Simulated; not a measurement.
# N on the S site in SrAl₂S₄: how the atoms around it move

N on the S site in SrAl₂S₄, a crystal with space group Cccm: neutral, in a supercell of 56 atoms whose total spin moment was set to 1 μB. The atoms were relaxed with PBEsol.

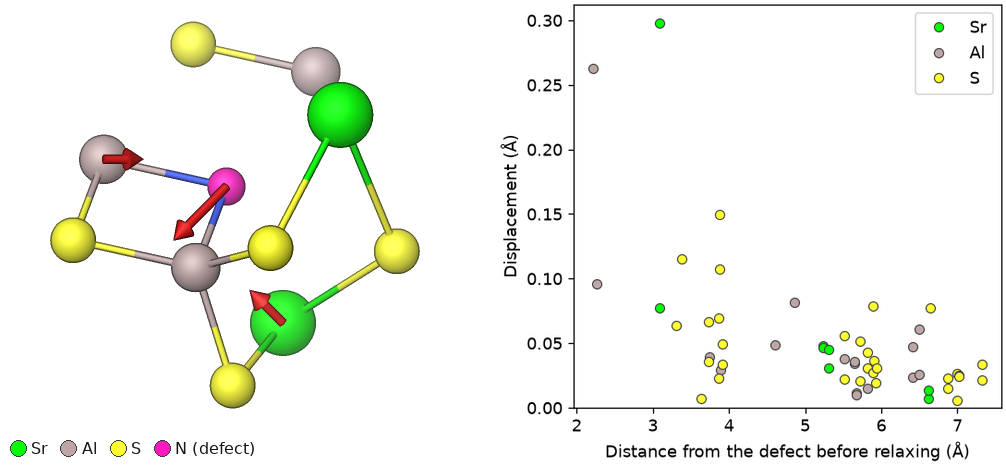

Left: the surroundings of the defect before relaxing, with arrows 3 times as long as the displacements. Right: how far each other atom moves.

The nearest neighbours of the N atom are two Al. Their distance from it shrinks from 2.24 to 1.84 Å on average. N itself leaves the site's centre by 0.46 Å. The largest displacement of another atom is 0.30 Å; beyond 5.9 Å, half the shortest distance between a defect and its periodic image, no atom moves by more than 0.08 Å.

Cost of the run (relaxation of atoms, PBEsol, spin-polarised, Sr8Al16S31N, 56 atoms, k-mesh 1×1×1, cutoff 420 eV): 11 min of wall time on 2 threads of Arm Neoverse V2, shared host.
